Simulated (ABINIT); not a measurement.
# Band structure of LiCNO

LiCNO (space group R3m, No. 160), a = 3.288 Å and c = 14.286 Å. The bands below were computed with PBEsol in ABINIT (a plane-wave cutoff of 1007 eV). Dots are the computed points. Zero is the top of the valence band.

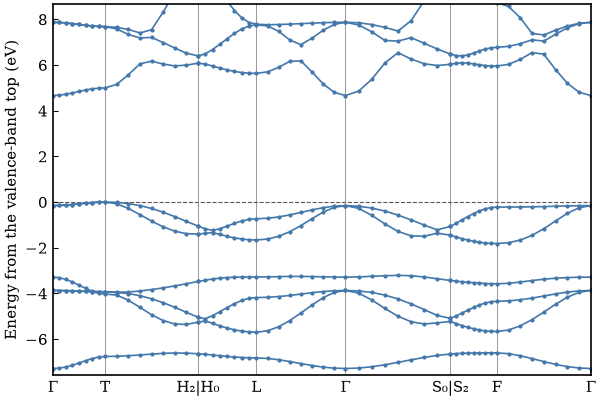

Along this path the valence-band top lies at T and the conduction-band bottom at Γ. That makes an indirect gap of 4.66 eV. Vertical transitions start at 4.82 eV, at Γ. The uppermost set of filled bands, two in number, spans 1.8 eV on these lines. A gap of 1.4 eV parts them from the next set. Gaps from PBEsol tend to fall short of measured ones, often by a third or more. The run says nothing on whether this crystal structure is the stable one.

```
point  highest filled (eV)  lowest empty (eV)  difference (eV)
    Γ                −0.16               4.66             4.82
    T                 0.00               5.00             5.00
   H₂                −1.05               6.08             7.13
   H₀                −1.05               6.08             7.13
    L                −0.73               5.63             6.36
   S₀                −1.07               6.03             7.10
   S₂                −1.07               6.03             7.10
    F                −0.22               5.95             6.17
```

Measured cost of this study's runs, whether or not they are used above (ABINIT, PBEsol, LiCNO, 4 atoms, cutoff 37 Ha), all on 4 MPI ranks of Arm Neoverse V1, shared host:

| run | k-mesh | wall time |
| --- | --- | --- |
| SCF | 8×8×8 | 69 s |
| bands | – | 22 s |

Each time is that of one step. Some steps read the files of earlier runs, which need not all be listed here.
